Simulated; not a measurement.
# Monolayer ZnCl₂ as photoemission might map it

A single sheet of ZnCl₂, cut from the crystal (space group P4₂/nmc), with relaxed atoms (a = 3.700 Å in the plane). On the left, the states along lines of the zone; on the right, cuts at fixed wave vector, each scaled to its own maximum. Taken from a PBEsol calculation by the program (a plane-wave cutoff of 420 eV and 8 × 8 × 1 k-points). Zero is the highest filled state on the path.

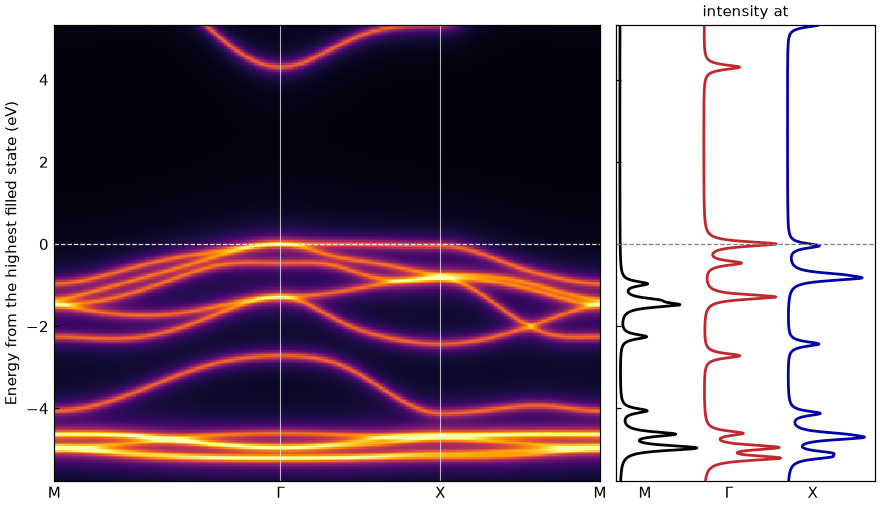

The gap on the path is 4.30 eV and direct, at Γ. The curve at X has its uppermost filled peaks at −0.04, −0.82, −2.43 and −4.12 eV.

For this picture levels are drawn 140 meV wide (full width at half height), and joined by number between the computed points, so a crossing can look like a narrow gap; bright means much weight. No photoemission matrix elements are included. Photoemission itself sees only the part below zero. Whether ZnCl₂ takes this crystal structure at room conditions isn't tested here. Gaps from this functional are too small as a rule. Spin–orbit coupling is left out; a second run with it takes the gap on the mesh from 4.30 to 4.27 eV.

Run time: 4.2 s on 4 threads of AMD EPYC 9R14 (Zen 4), shared host (SCF, states at listed k-points, fields at the nuclei and DOS, PBEsol, ZnCl2, 3 atoms, k-mesh 8×8×1, cutoff 420 eV).
